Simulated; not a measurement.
## Single-point calculation of CaHI

- system: CaHI (P4/nmm, 6 atoms in the cell)
- method: DFT, r2SCAN, plane waves, PAW, no spin polarisation

The structure derives from an entry of the Crystallography Open Database. The geometry comes from this level: r2scan-rvv10. It belongs to a series of runs on one base structure; here: scf.convergence.dr2_threshold = 1e-12. Figures and captions count atoms from 1; the log counts them from 0 in places.

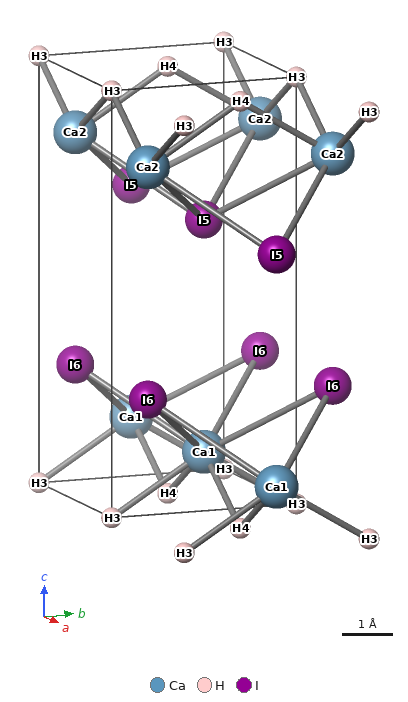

*The structure (ball-and-stick view of the cell of the calculation, repeated 2 × 1 × 1, seen slightly off an axis; atoms are numbered from 1 in the order of the input). An atom can appear more than once, as a periodic image.*

### Results in brief

- outcome: converged
- space group (tolerance 0.01 Å): P4/nmm (129)
- electrons treated: 56
- free energy: −18738.9911 eV
- Fermi energy: 5.456 eV
- gap on the k-point mesh: 3.66 eV
- pressure: 0.77 GPa
- largest force (length of the vector): 0.024 eV/Å
- hardware: 4 threads of Arm Neoverse V1, 112 GiB of memory available, shared host
- wall time: 3.6 s (CPU time 13 s)
- peak memory: 0.69 GiB

Settings chosen away from the usual ones: scf.convergence.dr2_threshold = 1e-12.

### Input
```yaml
crystal:
  lattice:
    - [4.0023521034, 0.0, 0.0]
    - [0.0, 4.0023521034, 0.0]
    - [0.0, 0.0, 8.7644648852]
  atoms:
    - { symbol: Ca, position: [0.0, 0.5, 0.1383634111] }
    - { symbol: Ca, position: [0.5, 0.0, 0.8616365889] }
    - { symbol: H, position: [0.0, 0.0, 0.0] }
    - { symbol: H, position: [0.5, 0.5, 0.0] }
    - { symbol: I, position: [0.0, 0.5, 0.682292891] }
    - { symbol: I, position: [0.5, 0.0, 0.317707109] }
kpoints:
  mp_grid: { grid: [4, 4, 2] }
hamiltonian:
  xc: r2scan
scf:
  occupations: { method: fixed }
  n_extra_bands: 5
  convergence: { dr2_threshold: 1.0e-12 }
  max_iter: 92
output:
  forces: true
  stress: true
  eigenvalues: true
```

Command:
```bash
dft run input.yaml --threads 4 --pin off --max-ram 4608MiB --backend cpu --events-out ev --progress --plain --runs-dir out
```

### Log
```
scf.n_extra_bands = 5 over 28 filled bands (N_el = 56.0): the run solves 33 bands
Engine: dft, aarch64-unknown-linux-gnu
Pseudopotentials: kind: paw
Pseudopotential: Ca, paw, valence charge 10, recommended cutoff 500 eV (meta_gga), Ca.paw
Pseudopotential: H, paw, valence charge 1, recommended cutoff 500 eV (meta_gga), H.paw
Pseudopotential: I, paw, valence charge 17, recommended cutoff 500 eV (meta_gga), I.paw
Functional definition: r2SCAN
  parameter k0 = 0.174
  parameter k1 = 0.065
  parameter a1 = 4.9479
  exchange = r2scan_x(k0 = k0, k1 = k1, a1 = a1)
  correlation = r2scan_c
Crystal: 6 atoms, lattice volume = 140.396 Å³
Basis set: ecut = 500 eV, 3567 PW (Γ), exchange–correlation on 120×120×256 points (64 copies of the dense FFT grid, shifted against one another)
Bands: 33, of which v1, the nominal top of the filled ones, is band 28 counted from 1 (27 counted from 0)
Symmetry: 16 space group operations
Space group: P4/nmm (ITA 129), of the structure as read, at distance tolerance 5.2e-5 Å
k-points: 12 of 32
Non-local potential: Ca, projectors of the file, l = 0: 3, l = 1: 2, l = 2: 2
Non-local potential: H, projectors of the file, l = 0: 2, l = 1: 1
Non-local potential: I, projectors of the file, l = 0: 2, l = 1: 2, l = 2: 2, l = 3: 2
PAW form: soft (Blöchl's): semilocal exchange-correlation on the pseudo side does not see the compensation charge
PAW frozen core: Ca, regenerated for the run's functional (the file was generated under x = pbe(κ = 0.804, μ = 0.2195149727645171), c = pbe(β = 0.06672455060314922))
PAW frozen core: I, regenerated for the run's functional (the file was generated under x = pbe(κ = 0.804, μ = 0.2195149727645171), c = pbe(β = 0.06672455060314922))
PAW one-centre angular grid: Ca, 302 points (default); XC on 160 Gauss nodes
PAW one-centre angular grid: H, 302 points (default); XC on 160 Gauss nodes
PAW one-centre angular grid: I, 590 points (default); XC on 160 Gauss nodes
Initial density: superposition of atomic densities (neutral atoms: chi_scale 0, normalization atom), corrected by the library's trained network
Initial wavefunctions: pseudopotential atomic-orbital guess
Functional: x = r2scan, c = r2scan; τ floored in thin density (d = 2e-4 eV/Å³)
SCF iter   1: F=—  HF=-18738.896251 eV  |F-HF|=—  |Δ(HF+E_count)|=         —  Δρ=4.57e-3  dr2=3.70e-2  dr2_τ=9.29e-3  ethr=1.77e-3  ⟨swp⟩=6.2  Hψ=1630  notcnv=0  defer=32
preconditioner: auto → Resta (q_TF=auto, 2.341 Å⁻¹)  ε∞=3.5  [insulator: Δε(μ)=3.678 eV  Ē_g=8.883 eV  n_scr=38 (ndim 8)  ℏωp=14.0 eV  f_vac=0.029  ε∞_Penn≈3.5]
SCF iter   2: F=—  HF=-18738.992543 eV  |F-HF|=—  |Δ(HF+E_count)|=   9.63e-2  Δρ=2.45e-3  dr2=1.13e-2  dr2_τ=1.97e-4  ethr=6.60e-5  ⟨swp⟩=4.1  Hψ=777  notcnv=0  defer=35
SCF iter   3: F=—  HF=-18738.990930 eV  |F-HF|=—  |Δ(HF+E_count)|=   1.61e-3  Δρ=4.96e-4  dr2=1.78e-4  dr2_τ=4.75e-5  ethr=2.01e-5  ⟨swp⟩=4.1  Hψ=650  notcnv=0  defer=36
SCF iter   4: F=—  HF=-18738.991071 eV  |F-HF|=—  |Δ(HF+E_count)|=   1.41e-4  Δρ=1.60e-4  dr2=2.74e-5  dr2_τ=1.77e-6  ethr=3.19e-7  ⟨swp⟩=2.5  Hψ=659  notcnv=0  defer=35
SCF iter   5: F=—  HF=-18738.991084 eV  |F-HF|=—  |Δ(HF+E_count)|=   1.24e-5  Δρ=2.83e-5  dr2=1.36e-6  dr2_τ=6.22e-8  ethr=4.89e-8  ⟨swp⟩=2.0  Hψ=570  notcnv=0  defer=35
SCF iter   6: F=—  HF=-18738.991086 eV  |F-HF|=—  |Δ(HF+E_count)|=   2.40e-6  Δρ=8.41e-6  dr2=7.41e-8  dr2_τ=4.97e-9  ethr=2.43e-9  ⟨swp⟩=2.0  Hψ=732  notcnv=0  defer=35
SCF iter   7: F=—  HF=-18738.991086 eV  |F-HF|=—  |Δ(HF+E_count)|=   9.21e-8  Δρ=1.69e-6  dr2=4.22e-9  dr2_τ=2.40e-10  ethr=1.32e-10  ⟨swp⟩=2.0  Hψ=504  notcnv=0  defer=35
SCF iter   8: F=—  HF=-18738.991086 eV  |F-HF|=—  |Δ(HF+E_count)|=   3.15e-9  Δρ=4.37e-7  dr2=4.22e-10  dr2_τ=1.53e-11  ethr=7.53e-12  ⟨swp⟩=3.0  Hψ=712  notcnv=0  defer=35
SCF iter   9: F=—  HF=-18738.991086 eV  |F-HF|=—  |Δ(HF+E_count)|=  9.09e-11  Δρ=1.24e-7  dr2=2.24e-11  dr2_τ=1.34e-12  ethr=1.00e-12  ⟨swp⟩=2.0  Hψ=576  notcnv=0  defer=35
SCF iter  10: F=-18738.991086 eV  HF=-18738.991086 eV  |F-HF|=0.00e0  |Δ(HF+E_count)|=  3.64e-12  Δρ=1.90e-8  dr2=5.88e-13  dr2_τ=1.94e-14  ethr=1.00e-12  ⟨swp⟩=17.4  Hψ=3076  notcnv=0
SCF 1 converged in 10 iterations: F = -18738.991086 eV  dr2 = 5.88e-13
  greatest PAW one-centre occupation: 0.999 electrons in one spin orbital (limit 2), on the I atom at site 5 (counted from 0), in its partial waves of l = 2
```

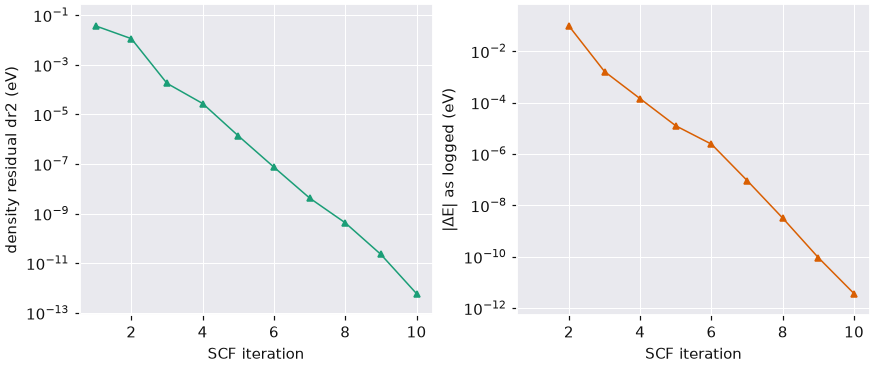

*Convergence of the self-consistent field: density residual dr2 and size of the energy change against the SCF iteration.*

The residual falls at every step.

```
SCF converged after 10 iterations
Free energy (F): -18738.991086 eV
Harris-Foulkes:  -18738.991086 eV  (|F-HF|=0.00e0)
Internal energy: -18738.991086 eV  (E = F + TS)
E sigma→0 (E₀):  -18738.991086 eV
Fermi energy:    5.456055 eV
--- Per-component energies (eV) ---
  E_band       = -1082.063776
  E_kinetic    = 961.821434
  E_local      = -5384.057264  (includes V_loc(G=0)·N_el)
  E_nonlocal   = -51.725414
  E_hartree    = 2513.330600
  E_xc         = -535.540731
  E_vxc        = -694.413473  (∫ρ·V_xc dr)
  E_paw        = -11406.949936  (= ΣΔE_a)
  E_vpaw       = -980.711297  (= ΣTr[D̂ρ^β])
  E_aug_tail   = -0.000931  (compensation charges beyond the density's cutoff)
  E_vtau       = 40.361973  (kinetic-family band-sum trace: ∫τ·v_τ [+ j·A + Jᵃ·Aᵃ] dr)
  E_ewald      = -4835.573620
  E_core_change = -0.295225  (= ΣΔE_core)
  E_smearing   = -0.000000  (= −TS)
  E_closure    = -0.000000  (closes the sum)
  Σ components = -18738.991086   (vs F -18738.991086, Δ=0.00e0)
--- Forces (eV/Å), atoms counted from 1 ---
  atom   1  Ca     0.00000000     0.00000000    -0.00972816
  atom   2  Ca     0.00000000     0.00000000     0.00972816
  atom   3  H      0.00000000     0.00000000    -0.00000000
  atom   4  H      0.00000000     0.00000000     0.00000000
  atom   5  I      0.00000000     0.00000000     0.02434016
  atom   6  I      0.00000000     0.00000000    -0.02434016
  max |Σ_I F_I| component: 0.00e0 eV/Å
--- Stress (GPa, compression-positive) ---
        0.797322       0.000000       0.000000
        0.000000       0.797322       0.000000
        0.000000       0.000000       0.705021
  P = ⅓ Tr σ = 0.7666 GPa (7.666 kbar)
--- Band table (eV; the first three rows and the last of 12) ---
  k-point 0: bands = ["-39.1116", "-39.1115", "-39.1077", "-39.1076", "-39.1029", "-39.1029", "-39.1026", "-39.1026", "-39.0996", "-39.0996", "-35.7658", "-35.7475", "-15.9914", "-15.8914", "-15.8667", "-15.8667", "-15.8145", "-15.8145", "-6.7771", "-6.4610", "1.1197", "3.9811", "4.2367", "4.3294", "4.6782", "4.6782", "4.9862", "4.9862", "9.4103", "9.7201", "10.4664", "10.4664", "11.1066"]
  k-point 1: bands = ["-39.1116", "-39.1115", "-39.1077", "-39.1076", "-39.1029", "-39.1029", "-39.1026", "-39.1026", "-39.0996", "-39.0996", "-35.7658", "-35.7475", "-15.9912", "-15.8917", "-15.8667", "-15.8667", "-15.8146", "-15.8146", "-6.7410", "-6.5021", "1.3790", "2.8038", "4.3304", "4.6577", "4.6577", "5.0104", "5.0104", "5.4561", "9.3452", "9.9787", "10.4627", "10.4627", "10.4924"]
  k-point 2: bands = ["-39.1117", "-39.1117", "-39.1070", "-39.1070", "-39.1031", "-39.1029", "-39.1028", "-39.1026", "-39.0994", "-39.0994", "-35.7611", "-35.7481", "-15.9818", "-15.9378", "-15.8615", "-15.8556", "-15.8521", "-15.8187", "-6.5634", "-6.3294", "1.5630", "3.0521", "3.2816", "3.9371", "4.6126", "4.8044", "4.8101", "5.0201", "9.5344", "9.9122", "10.1524", "10.5253", "11.2484"]
  k-point 11: bands = ["-39.1124", "-39.1124", "-39.1051", "-39.1051", "-39.1033", "-39.1033", "-39.1028", "-39.1028", "-39.0987", "-39.0987", "-35.7488", "-35.7488", "-15.9555", "-15.9555", "-15.9169", "-15.9169", "-15.8590", "-15.8590", "-5.9882", "-5.9882", "2.6442", "2.6442", "2.9311", "2.9311", "3.7982", "3.7982", "3.9764", "3.9764", "9.8950", "9.8950", "10.4259", "10.4259", "11.5193"]
```

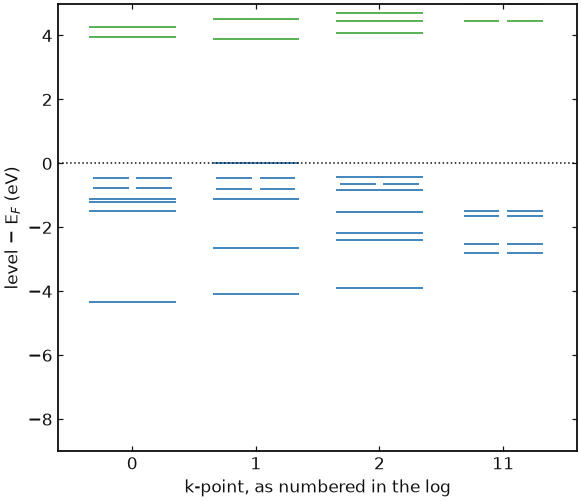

*Kohn–Sham levels near the Fermi level (dotted) at the few k-points that the log prints; levels within 0.02 eV of each other stand side by side.*

Among these points the highest filled and lowest empty levels are 3.89 eV apart; the gap on the full mesh, 3.66 eV, has an edge at a point that isn't printed.
